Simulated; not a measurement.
# C₂H₄AlBS: reading failed and doubtful runs

Aim: try 4 inputs for C₂H₄AlBS as typed, read how each ends, and find what has to change.

The runs use an electronic-structure code, Gaussian basis; the settings change from run to run.

## Step 1: The molecule

The structure was relaxed beforehand with PBE0-D4 in a triple-zeta def2 set.

9 atoms, charge 0, spin multiplicity 1.

Atoms are counted from 1 here; the program's logs count them from 0.

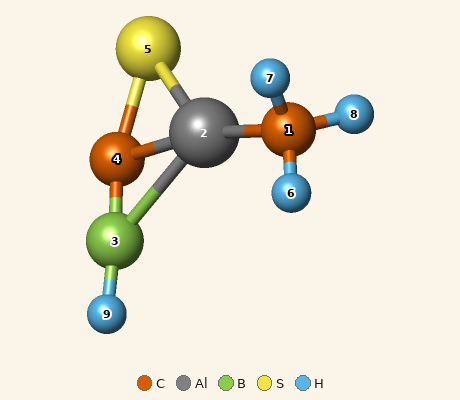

The structure; carbon orange, aluminium grey, boron green, sulfur yellow, hydrogen blue; atoms are numbered from 1 in the order of the file.

## Step 2: Attempt 1

in.yaml reads:

```yaml
crystal:
  periodic: [false, false, false]
  atoms:
    - {symbol: C, position_ang: [-0.747570, -1.138251, -1.037550]}
    - {symbol: Al, position_ang: [0.379866, 0.189702, -0.208350]}
    - {symbol: B, position_ang: [0.340112, 1.184556, 1.836404]}
    - {symbol: C, position_ang: [1.272378, 1.477779, 0.913090]}
    - {symbol: S, position_ang: [2.150358, 1.423684, -0.606128]}
    - {symbol: H, position_ang: [-1.539984, -1.468687, -0.364997]}
    - {symbol: H, position_ang: [-0.148910, -2.004344, -1.329453]}
    - {symbol: H, position_ang: [-1.202432, -0.726103, -1.941504]}
    - {symbol: H, position_ang: [-0.415419, 1.015162, 2.721487]}
basis:
  gaussian: {orbitals: def2-TZVPD}
hamiltonian: {xc: {name: HF}}
correlation: {method: ccsd}
scf: {lower_state_search: light}
```

Run with:

```
$ dft run in.yaml --threads 2 --pin off --events-out ev --progress --plain --max-ram 4352MiB
```

What it wrote:

```text
Functional definition: HF
  name "HF"
  cite "Fock, Z. Phys. 61, 126 (1930) doi:10.1007/BF01340294"
  parent pbe
  exchange = exact_x
  correlation = 0
1540 factors; integrals over basis functions are off by at most 8.1e-4 eV
mean field evaluation 1: about -20192.6445 eV, gradient 3.5e1 eV
mean field evaluation 2: about -20192.8685 eV, gradient 3.5e1 eV
mean field evaluation 4: about -20196.4034 eV, gradient 5.8e0 eV
mean field evaluation 8: about -20196.5183 eV, gradient 4.0e-1 eV
mean field evaluation 16: about -20192.6440 eV, gradient 3.5e1 eV
mean field evaluation 32: about -20188.8989 eV, gradient 1.6e0 eV
mean field -20196.51943010 eV, -742.2083993635 hartree, gradient 1.6e-6 eV, S^2 0.000000; 0 other end points of the search recorded, 0 dependent functions left out
13 core orbitals not correlated: weight in the atoms' cores, before any rotation towards them, 1.000 or more for the frozen orbitals, at most 0.000 for the correlated occupied ones
reference -20196.51943010 eV, -742.2083993635 hartree; 12, 12 occupied and 211, 211 virtual orbitals, 1540 factors
second order -18.15157632 eV of doubles, -0.00000000 eV of singles
cycle   1  -18.51331181 eV  change   -3.6e-1 eV  update   1.1e-1
cycle   2  -19.04496880 eV  change   -5.3e-1 eV  update   3.5e-2
cycle   3  -19.16557887 eV  change   -1.2e-1 eV  update   1.7e-2
cycle   4  -19.15926933 eV  change    6.3e-3 eV  update   4.9e-3
cycle   5  -19.15973929 eV  change   -4.7e-4 eV  update   2.4e-3
cycle   6  -19.15959413 eV  change    1.5e-4 eV  update   6.8e-4
cycle   7  -19.15937117 eV  change    2.2e-4 eV  update   2.8e-4
cycle   8  -19.15943412 eV  change   -6.3e-5 eV  update   1.2e-4
cycle   9  -19.15943759 eV  change   -3.5e-6 eV  update   5.3e-5
Error: SIGTERM received: run cancelled behind 47 evaluations of the mean field
```

Wall time 8.5 min (2 threads of AMD EPYC 7R43, shared host).

**Diagnosis.** The job was cancelled at its limit on wall time, after 47 evaluations of the mean field. It gives no final result. The size of the job: 9 atoms, 236 basis functions. Fix: allow more time or more cores.

## Step 3: Attempt 2

in.yaml reads:

```yaml
crystal:
  periodic: [false, false, false]
  atoms:
    - {symbol: C, position_ang: [-0.747570, -1.138251, -1.037550]}
    - {symbol: Al, position_ang: [0.379866, 0.189702, -0.208350]}
    - {symbol: B, position_ang: [0.340112, 1.184556, 1.836404]}
    - {symbol: C, position_ang: [1.272378, 1.477779, 0.913090]}
    - {symbol: S, position_ang: [2.150358, 1.423684, -0.606128]}
    - {symbol: H, position_ang: [-1.539984, -1.468687, -0.364997]}
    - {symbol: H, position_ang: [-0.148910, -2.004344, -1.329453]}
    - {symbol: H, position_ang: [-1.202432, -0.726103, -1.941504]}
    - {symbol: H, position_ang: [-0.415419, 1.015162, 2.721487]}
basis:
  gaussian: {orbitals: def2-TZVPD, point_charges: [{charge: 0.50, position_ang: [6.604, 0.811, 0.506]}]}
total_charge: -1
magnetization: {spin_polarized: true, initial_magnetization: 1}
hamiltonian: {xc: {name: HF}}
correlation: {method: mp2, frozen_orbitals: {C: 9}}
output: {forces: true}
```

Same command.

What it wrote:

```text
Functional definition: HF
  name "HF"
  cite "Fock, Z. Phys. 61, 126 (1930) doi:10.1007/BF01340294"
  parent pbe
  exchange = exact_x
  correlation = 0
Error: "frozen_orbitals" has no count for Al
```

Wall time 0.15 s (2 threads of AMD EPYC 7R43, shared host).

**Diagnosis.** Refused before any calculation. Frozen orbitals are typed for one element alone, and the program wants a count for each. It also asks for charge -1 and multiplicity 2, another species or state than the molecule above. Fix: leave frozen_orbitals out, or give every element a count that its core really has, and remove the point charge, and set charge and spin to those of the species named.

## Step 4: Attempt 3

in.yaml reads:

```yaml
crystal:
  periodic: [false, false, false]
  atoms:
    - {symbol: C, position_ang: [-1.788514, -2.559743, -2.168408]}
    - {symbol: Al, position_ang: [0.843925, 0.327418, -0.375263]}
    - {symbol: B, position_ang: [0.753823, 2.659023, 4.062828]}
    - {symbol: C, position_ang: [2.780182, 3.210537, 2.029953]}
    - {symbol: S, position_ang: [4.663009, 3.058852, -1.387432]}
    - {symbol: H, position_ang: [-3.467871, -3.249921, -0.682086]}
    - {symbol: H, position_ang: [-0.275364, -4.479579, -2.909134]}
    - {symbol: H, position_ang: [-2.718754, -1.445665, -4.127591]}
    - {symbol: H, position_ang: [-0.977792, 2.257312, 5.801232]}
basis:
  gaussian: {orbitals: aug-pcseg-2}
hamiltonian: {xc: {name: HSE06}}
output: {forces: true}
```

Same command.

What it wrote:

```text
Functional definition: HSE06
  name "HSE06"
  cite "Heyd, Scuseria & Ernzerhof, J. Chem. Phys. 118, 8207 (2003) doi:10.1063/1.1564060"
  cite "Krukau, Vydrov, Izmaylov & Scuseria, J. Chem. Phys. 125, 224106 (2006) doi:10.1063/1.2404663"
  cite "Heyd & Scuseria, J. Chem. Phys. 120, 7274 (2004) doi:10.1063/1.1668634"
  cite "Ernzerhof & Perdew, J. Chem. Phys. 109, 3313 (1998) doi:10.1063/1.476928"
  cite "Perdew, Burke & Ernzerhof, Phys. Rev. Lett. 77, 3865 (1996) doi:10.1103/PhysRevLett.77.3865"
  parent pbe
  parameter a = 0.25
  parameter omega = 0.11/bohr
  # The whole range is PBE's own exchange, as in plane waves. The composition of these papers is wPBEh.
  exchange = pbe_x - a*pbe_x_sr(omega) + a*exact_x_sr(omega)
  correlation = pbe_c
1513 factors; their error is unknown
214 factors; integrals over basis functions are off by at most 2.3e-5 eV
mean field evaluation 1: about -20172.1154 eV, gradient 5.6e1 eV
mean field evaluation 2: about -19521.0519 eV, gradient 2.6e2 eV
mean field evaluation 4: about -19856.9772 eV, gradient 2.1e2 eV
mean field evaluation 8: about -20199.8509 eV, gradient 4.3e0 eV
mean field evaluation 16: about -20200.4488 eV, gradient 1.9e0 eV
mean field evaluation 32: about -20200.5132 eV, gradient 2.1e-4 eV
mean field evaluation 64: about -20200.4936 eV, gradient 7.9e-1 eV
Error: SIGTERM received: run cancelled behind 82 evaluations of the mean field
```

Wall time 91 s (2 threads of AMD EPYC 7R43, shared host).

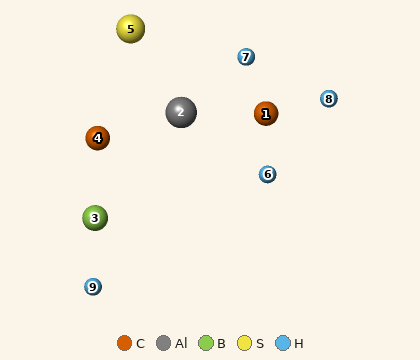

The geometry of this input.

**Diagnosis.** The run hit its time limit. The geometry is stretched to more than twice its size. The shortest distance is 2.35 Å (C1–H6), against 1.09 Å in the relaxed molecule. Its coordinates are also moved off the relaxed structure. Cure: use the relaxed coordinates.

## Step 5: Attempt 4

in.yaml reads:

```yaml
crystal:
  periodic: [false, false, false]
  atoms:
    - {symbol: C, position_ang: [-0.747570, -1.138251, -1.037550]}
    - {symbol: Al, position_ang: [0.379866, 0.189702, -0.208350]}
    - {symbol: B, position_ang: [0.340112, 1.184556, 1.836404]}
    - {symbol: C, position_ang: [1.272378, 1.477779, 0.913090]}
    - {symbol: S, position_ang: [2.150358, 1.423684, -0.606128]}
    - {symbol: H, position_ang: [-1.539984, -1.468687, -0.364997]}
    - {symbol: H, position_ang: [-0.148910, -2.004344, -1.329453]}
    - {symbol: H, position_ang: [-1.202432, -0.726103, -1.941504]}
    - {symbol: H, position_ang: [-0.415419, 1.015162, 2.721487]}
basis:
  gaussian: {orbitals: x2c-TZVPPall, nuclear_model: gaussian}
hamiltonian: {xc: {name: HF}}
correlation: {method: mp2, frozen_orbitals: {C: 9}}
scf: {lower_state_search: full}
output: {forces: true}
```

Launched as before.

What it wrote:

```text
Functional definition: HF
  name "HF"
  cite "Fock, Z. Phys. 61, 126 (1930) doi:10.1007/BF01340294"
  parent pbe
  exchange = exact_x
  correlation = 0
Error: "frozen_orbitals" has no count for Al
```

It took 0.15 s on 2 threads of AMD EPYC 7R43, shared host.

**Diagnosis.** The program refused the input. Frozen orbitals are typed for one element alone, and the program wants a count for each. To mend it, leave frozen_orbitals out, or give every element a count that its core really has.

## Step 6: How the tries ended

| attempt | level | ended | cause | time |
| --- | --- | --- | --- | --- |
| 1 | CCSD/def2-TZVPD | timeout | the time limit | 8.5 min |
| 2 | MP2/def2-TZVPD | refused | frozen orbitals are typed for one element alone, and the program wants a count for each | 0.15 s |
| 3 | HSE06/aug-pcseg-2 | timeout | the geometry is stretched to more than twice its size | 91 s |
| 4 | MP2/x2c-TZVPPall | refused | frozen orbitals are typed for one element alone, and the program wants a count for each | 0.15 s |

2 timeout, 2 refused. A refusal costs next to no computing time.
